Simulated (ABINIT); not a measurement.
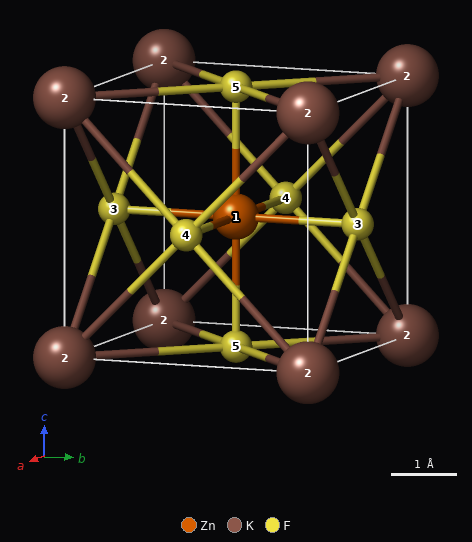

Figure 1. The input geometry (ball-and-stick view of the cell of the calculation, seen slightly off an axis; atoms are numbered from 1 in the order of the input). An atom can appear more than once, as a periodic image.

## Bethe–Salpeter calculation, with input and output: KZnF$_{3}$ (part 1 of 2)

System: KZnF$_{3}$ (Pm-3m, 5 atoms in the cell).
Method: Kohn-Sham DFT of a periodic cell, PBE, PseudoDojo NC SR PBE v0.5 standard, BSE, no spin polarisation (ABINIT 10.8.3).

The structure derives from an entry of the Crystallography Open Database.

### Input
```
# Datasets
ndtset 3

# Pseudopotentials
pp_dirpath "./"
pseudos "Zn.upf, K.upf, F.upf"

# Structure
acell 7.6533908047 7.6533908047 7.6533908047
rprim
     1.0000000000     0.0000000000     0.0000000000
     0.0000000000     1.0000000000     0.0000000000
     0.0000000000     0.0000000000     1.0000000000
ntypat 3
znucl 30 19 9
natom 5
typat 1 2 3 3 3
xred
            1/2            1/2            1/2
            0.0            0.0            0.0
            1/2            0.0            1/2
            0.0            1/2            1/2
            1/2            1/2            0.0

# Plane-wave basis
ecut 1034.032677 eV

# k points
kptopt 1
ngkpt 4 4 4
nshiftk 1
shiftk 0.11 0.21 0.31
chksymbreak 0
istwfk *1

# Exchange and correlation
ixc 11

# Bands and occupations
occopt 1

# SCF cycle
nstep 80
diemac 6.0

# Output
iomode 3
prteig 0
prtebands 0

# Dataset 1: ground state
nband1 25
tolvrs1 1.0e-12
prtden1 1
prtwf1 0
ngkpt1 4 4 4
nshiftk1 1
shiftk1 0.0 0.0 0.0

# Dataset 2: empty bands at fixed density
iscf2 -2
getden2 1
nband2 35
nbdbuf2 4
tolwfr2 1.0e-12
nstep2 120
prtden2 0

# Dataset 3: Bethe-Salpeter equation, Tamm-Dancoff
optdriver3 99
getwfk3 2
getden3 1
bs_calctype3 1
mbpt_sciss3 0.8 eV
bs_exchange_term3 1
bs_coulomb_term3 21
mdf_epsinf3 2.38
bs_coupling3 0
bs_algorithm3 1
bs_loband3 22
nband3 29
ecutwfn3 25.0
ecuteps3 5.0
bs_freq_mesh3 0.0 14.0 0.05 eV
zcut3 0.2 eV
inclvkb3 2
```

Run on 1 thread of Intel Xeon (Granite Rapids), 32 GiB of memory available, shared host.

Run as:
```bash
abinit run.abi > log 2>&1
```

### Log
```
.Version 10.8.3 of ABINIT
 DATASET    1 : space group Pm -3 m (#221); Bravais cP (primitive cubic)
================================================================================
 Values of the parameters that define the memory need for DATASET  1.
     intxc =       0    ionmov =       0      iscf =       7    lmnmax =       6
     lnmax =       6     mgfft =      45  mpssoang =       3    mqgrid =    3001
     natom =       5  nloc_mem =       1    nspden =       1   nspinor =       1
    nsppol =       1      nsym =      48    n1xccc =    2501    ntypat =       3
    occopt =       1   xclevel =       2
       mpw =        5056          nfft =       91125          nkpt =          10
================================================================================
================================================================================

 DATASET    2 : space group Pm -3 m (#221); Bravais cP (primitive cubic)
================================================================================
 Values of the parameters that define the memory need for DATASET  2.
     intxc =       0    ionmov =       0      iscf =      -2    lmnmax =       6
     lnmax =       6     mgfft =      45  mpssoang =       3    mqgrid =    3001
     natom =       5  nloc_mem =       1    nspden =       1   nspinor =       1
    nsppol =       1      nsym =      48    n1xccc =    2501    ntypat =       3
    occopt =       1   xclevel =       2
       mpw =        5036          nfft =       91125          nkpt =          64
================================================================================
================================================================================

 DATASET    3 : space group Pm -3 m (#221); Bravais cP (primitive cubic)
================================================================================
 Values of the parameters that define the memory need for DATASET  3.
     intxc =       0    ionmov =       0      iscf =       7    lmnmax =       6
     lnmax =       6     mgfft =      36  mpssoang =       3    mqgrid =    3001
     natom =       5  nloc_mem =       1    nspden =       1   nspinor =       1
    nsppol =       1      nsym =      48    n1xccc =    2501    ntypat =       3
    occopt =       1   xclevel =       2
       mpw =        2691          nfft =       46656          nkpt =          64
================================================================================
================================================================================

--------------------------------------------------------------------------------
------------- Echo of variables that govern the present computation ------------
--------------------------------------------------------------------------------
 -outvars: echo values of preprocessed input variables --------
            acell      7.6533908047E+00  7.6533908047E+00  7.6533908047E+00 Bohr
              amu      6.53900000E+01  3.90983000E+01  1.89984032E+01
     bs_algorithm1          2
     bs_algorithm2          2
     bs_algorithm3          1
  bs_coulomb_term1         11
  bs_coulomb_term2         11
  bs_coulomb_term3         21
     bs_freq_mesh1     0.00000000E+00  0.00000000E+00  3.67493222E-04 Hartree
     bs_freq_mesh2     0.00000000E+00  0.00000000E+00  3.67493222E-04 Hartree
     bs_freq_mesh3     0.00000000E+00  5.14490510E-01  1.83746611E-03 Hartree
        bs_loband1          0
        bs_loband2          0
        bs_loband3         22
      chksymbreak           0
           diemac      6.00000000E+00
             ecut1     3.80000000E+01 Hartree
             ecut2     3.80000000E+01 Hartree
             ecut3     2.50000000E+01 Hartree
          ecuteps1     0.00000000E+00 Hartree
          ecuteps2     0.00000000E+00 Hartree
          ecuteps3     5.00000000E+00 Hartree
          ecutwfn1     0.00000000E+00 Hartree
          ecutwfn2     0.00000000E+00 Hartree
          ecutwfn3     2.50000000E+01 Hartree
           getden1          0
           getden2          1
           getden3          1
           getwfk1          0
           getwfk2          0
           getwfk3          2
             iscf1          7
             iscf2         -2
             iscf3          7
              ixc          11
           jdtset        1    2    3
                       outvar_i_n : Printing only first  50 k-points.
         kptrlatt        4    0    0      0    4    0      0    0    4
          kptrlen      3.06135632E+01
       mbpt_sciss1     0.00000000E+00 Hartree
       mbpt_sciss2     0.00000000E+00 Hartree
       mbpt_sciss3     2.93994577E-02 Hartree
       mdf_epsinf1     0.00000000E+00
       mdf_epsinf2     0.00000000E+00
       mdf_epsinf3     2.38000000E+00
            natom           5
            nband1         25
            nband2         35
            nband3         29
           nbdbuf1          0
           nbdbuf2          4
           nbdbuf3          0
           ndtset           3
            ngfft1         45      45      45
            ngfft2         45      45      45
            ngfft3         36      36      36
             nkpt1         10
             nkpt2         64
             nkpt3         64
           npweps1          0
           npweps2          0
           npweps3        251
            nstep1         80
            nstep2        120
            nstep3         80
             nsym          48
           ntypat           3
        optdriver1          0
        optdriver2          0
        optdriver3         99
           prtden1          1
           prtden2          0
           prtden3          1
        prtebands           0
           prteig           0
            prtwf1          0
            prtwf2          1
            prtwf3          1
           shiftk1     0.00000000E+00  0.00000000E+00  0.00000000E+00
           shiftk2     1.10000000E-01  2.10000000E-01  3.10000000E-01
           shiftk3     1.10000000E-01  2.10000000E-01  3.10000000E-01
          spgroup         221
           tolvrs1     1.00000000E-12
           tolvrs2     0.00000000E+00
           tolvrs3     0.00000000E+00
           tolwfr1     0.00000000E+00
           tolwfr2     1.00000000E-12
           tolwfr3     0.00000000E+00
            typat      1  2  3  3  3
                       outvars : Printing only first  50 k-points.
           xangst      2.0249999986E+00  2.0249999986E+00  2.0249999986E+00
                       0.0000000000E+00  0.0000000000E+00  0.0000000000E+00
                       2.0249999986E+00  0.0000000000E+00  2.0249999986E+00
                       0.0000000000E+00  2.0249999986E+00  2.0249999986E+00
                       2.0249999986E+00  2.0249999986E+00  0.0000000000E+00
            xcart      3.8266954023E+00  3.8266954023E+00  3.8266954023E+00
                       0.0000000000E+00  0.0000000000E+00  0.0000000000E+00
                       3.8266954023E+00  0.0000000000E+00  3.8266954023E+00
                       0.0000000000E+00  3.8266954023E+00  3.8266954023E+00
                       3.8266954023E+00  3.8266954023E+00  0.0000000000E+00
             xred      5.0000000000E-01  5.0000000000E-01  5.0000000000E-01
                       0.0000000000E+00  0.0000000000E+00  0.0000000000E+00
                       5.0000000000E-01  0.0000000000E+00  5.0000000000E-01
                       0.0000000000E+00  5.0000000000E-01  5.0000000000E-01
                       5.0000000000E-01  5.0000000000E-01  0.0000000000E+00
             zcut1     3.67493260E-03 Hartree
             zcut2     3.67493260E-03 Hartree
             zcut3     7.34986444E-03 Hartree
            znucl       30.00000   19.00000    9.00000

================================================================================

 chkinp: Checking input parameters for consistency, jdtset=   1.

 chkinp: Checking input parameters for consistency, jdtset=   2.

 chkinp: Checking input parameters for consistency, jdtset=   3.

================================================================================
== DATASET  1 ==================================================================

--- !DatasetInfo
iteration_state: {dtset: 1, }
dimensions: {natom: 5, nkpt: 10, mband: 25, nsppol: 1, nspinor: 1, nspden: 1, mpw: 5056, }
cutoff_energies: {ecut:  38.0, pawecutdg:  -1.0, }
electrons: {nelect:   5.00000000E+01, charge:   0.00000000E+00, occopt:   1.00000000E+00, tsmear:   1.00000000E-02, }
meta: {optdriver: 0, ionmov: 0, optcell: 0, iscf: 7, paral_kgb: 0, }
...

 Exchange-correlation functional for the present dataset will be:
  GGA: Perdew-Burke-Ernzerhof functional - ixc=11
  J.P.Perdew, K.Burke, M.Ernzerhof, PRL 77, 3865 (1996)

 Real(R)+Recip(G) space primitive vectors, cartesian coordinates (Bohr,Bohr^-1):
 R(1)=  7.6533908  0.0000000  0.0000000  G(1)=  0.1306610  0.0000000  0.0000000
 R(2)=  0.0000000  7.6533908  0.0000000  G(2)=  0.0000000  0.1306610  0.0000000
 R(3)=  0.0000000  0.0000000  7.6533908  G(3)=  0.0000000  0.0000000  0.1306610
 Unit cell volume ucvol=  4.4829270E+02 bohr^3
 Angles (23,13,12)=  9.00000000E+01  9.00000000E+01  9.00000000E+01 degrees

 getcut: wavevector=  0.0000  0.0000  0.0000  ngfft=  45  45  45
         ecut(hartree)=     38.000   => boxcut(ratio)=   2.07177

--- Pseudopotential description ------------------------------------------------
- pspini: atom type   1  psp file is ./Zn.upf
  30.00000  20.00000  171031                  znucl, zion, pspdat
12 -101130 2 -1 1326                          pspcod,pspxc,lmax,lloc,mmax
     nproj     2     2     2

- pspini: atom type   2  psp file is ./K.upf
  19.00000   9.00000  171031                  znucl, zion, pspdat
12 -101130 2 -1 2222                          pspcod,pspxc,lmax,lloc,mmax
     nproj     2     2     2

- pspini: atom type   3  psp file is ./F.upf
   9.00000   7.00000  171031                  znucl, zion, pspdat
12 -101130 2 -1 832                           pspcod,pspxc,lmax,lloc,mmax
     nproj     2     2     1

   2.48672740E+03                                ecore*ucvol(ha*bohr**3)
--------------------------------------------------------------------------------

================================================================================

--- !BeginCycle
iteration_state: {dtset: 1, }
solver: {iscf: 7, nstep: 80, nline: 4, wfoptalg: 0, }
tolerances: {tolvrs: 1.00E-12, }
...

     iter   Etot(hartree)      deltaE(h)  residm     vres2
 ETOT  1  -301.83803056353    -3.018E+02 2.831E-01 3.505E+04
 ETOT  2  -295.09119505443     6.747E+00 5.049E-01 8.591E+04
 ETOT  3  -310.52077609722    -1.543E+01 3.145E-01 1.123E+04
 ETOT  4  -312.46765728658    -1.947E+00 3.409E-01 3.916E+03
 ETOT  5  -312.87014217950    -4.025E-01 4.783E-01 2.524E+03
 ETOT  6  -313.04182091742    -1.717E-01 2.167E-01 1.565E+03
 ETOT  7  -313.19451997583    -1.527E-01 6.147E-02 6.726E+02
 ETOT  8  -313.20653366323    -1.201E-02 3.596E-01 5.993E+02
 ETOT  9  -313.23817869354    -3.165E-02 1.103E-02 3.295E+02
 ETOT 10  -313.27254794411    -3.437E-02 2.732E-03 7.158E+00
 ETOT 11  -313.27394335780    -1.395E-03 2.153E-05 1.734E+00
 ETOT 12  -313.27428829698    -3.449E-04 2.182E-05 1.240E-02
 ETOT 13  -313.27429113071    -2.834E-06 1.363E-07 2.157E-03
 ETOT 14  -313.27429148418    -3.535E-07 1.158E-08 9.877E-04
 ETOT 15  -313.27429158498    -1.008E-07 7.160E-09 1.443E-04
 ETOT 16  -313.27429159948    -1.450E-08 1.450E-09 1.979E-06
 ETOT 17  -313.27429160018    -7.026E-10 2.663E-11 1.749E-07
 ETOT 18  -313.27429160019    -4.491E-12 1.603E-12 1.462E-09
 ETOT 19  -313.27429160019    -2.615E-12 3.251E-14 5.741E-11
 ETOT 20  -313.27429160019    -5.514E-12 2.091E-15 8.012E-13

 At SCF step   20       vres2   =  8.01E-13 < tolvrs=  1.00E-12 =>converged.

 Cartesian components of stress tensor (hartree/bohr^3)
  sigma(1 1)= -1.18645859E-04  sigma(3 2)=  0.00000000E+00
  sigma(2 2)= -1.18645859E-04  sigma(3 1)=  0.00000000E+00
  sigma(3 3)= -1.18645859E-04  sigma(2 1)=  0.00000000E+00

--- !ResultsGS
iteration_state: {dtset: 1, }
comment   : Summary of ground state results
lattice_vectors:
- [  7.6533908,   0.0000000,   0.0000000, ]
- [  0.0000000,   7.6533908,   0.0000000, ]
- [  0.0000000,   0.0000000,   7.6533908, ]
lattice_lengths: [   7.65339,    7.65339,    7.65339, ]
lattice_angles: [ 90.000,  90.000,  90.000, ] # degrees, (23, 13, 12)
lattice_volume:   4.4829270E+02
convergence: {deltae: -5.514E-12, res2:  8.012E-13, residm:  2.091E-15, diffor: null, }
etotal    :  -3.13274292E+02
entropy   :   0.00000000E+00
fermie    :   7.51775998E-02
cartesian_stress_tensor: # hartree/bohr^3
- [ -1.18645859E-04,   0.00000000E+00,   0.00000000E+00, ]
- [  0.00000000E+00,  -1.18645859E-04,   0.00000000E+00, ]
- [  0.00000000E+00,   0.00000000E+00,  -1.18645859E-04, ]
pressure_GPa:   3.4907E+00
xred      :
- [  5.0000E-01,   5.0000E-01,   5.0000E-01, Zn]
- [  0.0000E+00,   0.0000E+00,   0.0000E+00,  K]
- [  5.0000E-01,   0.0000E+00,   5.0000E-01,  F]
- [  0.0000E+00,   5.0000E-01,   5.0000E-01,  F]
- [  5.0000E-01,   5.0000E-01,   0.0000E+00,  F]
cartesian_forces: # hartree/bohr
- [ -0.00000000E+00,  -0.00000000E+00,  -0.00000000E+00, ]
- [ -0.00000000E+00,  -0.00000000E+00,  -0.00000000E+00, ]
- [ -0.00000000E+00,  -0.00000000E+00,  -0.00000000E+00, ]
- [ -0.00000000E+00,  -0.00000000E+00,  -0.00000000E+00, ]
- [ -0.00000000E+00,  -0.00000000E+00,  -0.00000000E+00, ]
force_length_stats: {min:   0.00000000E+00, max:   0.00000000E+00, mean:   0.00000000E+00, }
...

 Integrated electronic density in atomic spheres:
 ------------------------------------------------
 Atom  Sphere_radius  Integrated_density
    1        2.00000         18.07610080
    2        2.00000          6.94989299
    3        2.00000          7.06817889
    4        2.00000          7.06817889
    5        2.00000          7.06817889
================================================================================

 ----iterations are completed or convergence reached----

 Mean square residual over all n,k,spin=   22.189E-17; max=  20.910E-16
 reduced coordinates (array xred) for    5 atoms
       0.500000000000      0.500000000000      0.500000000000
       0.000000000000      0.000000000000      0.000000000000
       0.500000000000      0.000000000000      0.500000000000
       0.000000000000      0.500000000000      0.500000000000
       0.500000000000      0.500000000000      0.000000000000
 rms dE/dt=  0.0000E+00; max dE/dt=  0.0000E+00; dE/dt below (all hartree)
    1       0.000000000000      0.000000000000      0.000000000000
    2       0.000000000000      0.000000000000      0.000000000000
    3       0.000000000000      0.000000000000      0.000000000000
    4       0.000000000000      0.000000000000      0.000000000000
    5       0.000000000000      0.000000000000      0.000000000000
```

Timing: the ABINIT run behind this (5 atoms in its input) took 5.9 min of wall time on one thread of Intel Xeon 6975P-C (Granite Rapids). The machine was shared with other jobs, which can slow a run.
